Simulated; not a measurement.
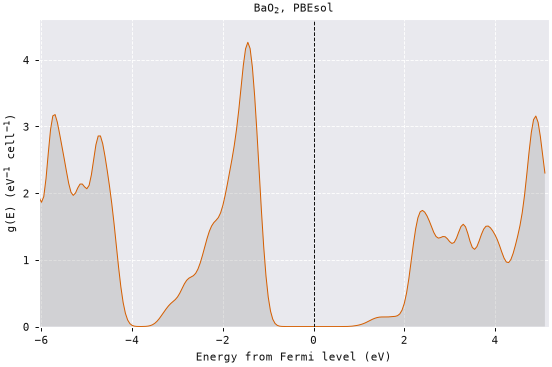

Density of states of BaO2, space group I4/mmm (No. 139), 3 atoms in the cell. Level of theory: DFT, PBEsol, plane waves, PAW, no spin polarisation, 10×10×10 k mesh, 420 eV cutoff. Energies are counted from the Fermi level. The curve is built from the levels of the k mesh with Gaussians 0.3 eV wide, which also blur the band edges.

There is a gap; over the k points computed it is 2.06 eV (direct among those points). The upper group of valence states starts about 2.4 eV under the valence-band top (which lies at −1.1 eV on this axis), with a gap beneath it; it holds about 4 electrons a cell. Within the window shown, the tallest peak of the filled states lies 0.4 eV under the valence-band top, at about 4.3 states per eV and cell.

Cost: the PBEsol single point behind this (3 atoms in its input) took 2 s of wall time on 2 threads of AMD EPYC 7R13 (Zen 3). The host was shared with other jobs. The program was a development build.
